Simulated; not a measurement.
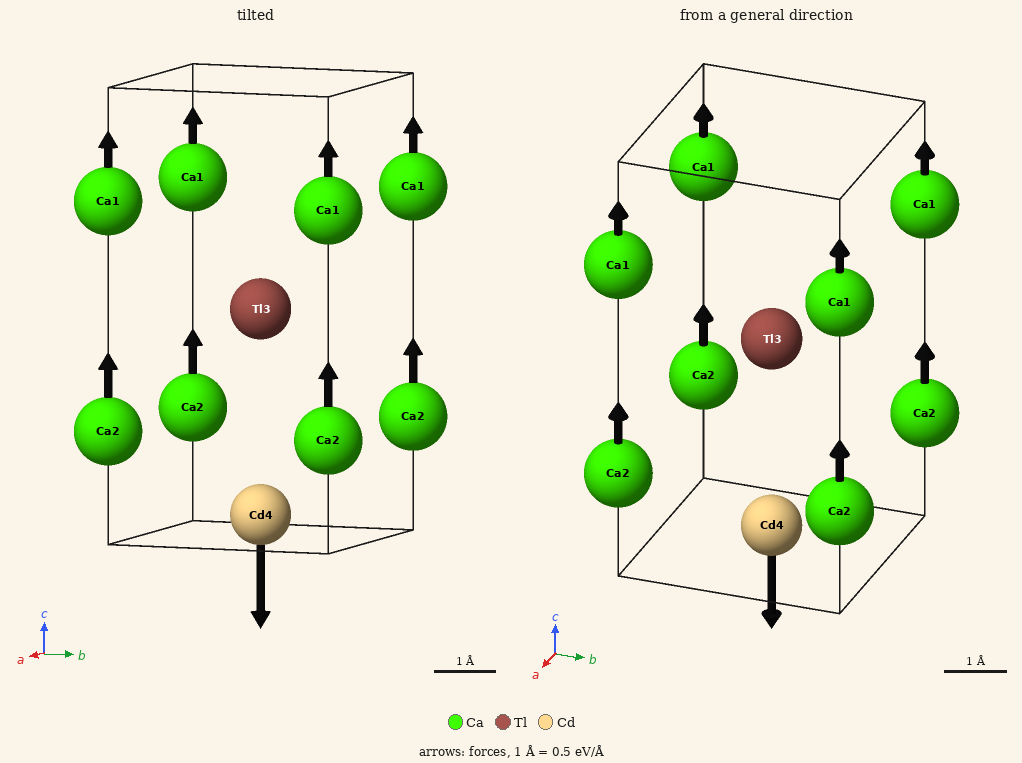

An orthographic spheres-only view of the structure, slightly off an axis and from a general direction. The frame is the simulation cell; atoms at its boundary are shown with their periodic copies. The arrows are the computed forces on the atoms.

System: Ca2TlCd. Setup: DFT PBEsol, scalar-relativistic, plane waves, PAW; plane waves up to 420 eV, k-points on a 10×10×6 grid, Gaussian smearing of 0.1 eV, no spin polarisation.

### Could this be the end point of a relaxation?

No. The atoms still feel forces of up to about 0.71 eV/Å, far above a usual threshold of 0.01 to 0.03 eV/Å.

### Where is the maximum force, and how large is it?

Cd4, about 0.71 eV/Å.

The structure was taken from a structure listed in the Materials Project. The cell was then strained or its atoms displaced on purpose. It was run through an electronic-structure code as a DFT input.

Time and hardware: the PBEsol single point behind this (4 atoms in its input) took 20 s on one thread (processor not recorded). The program was a development build.
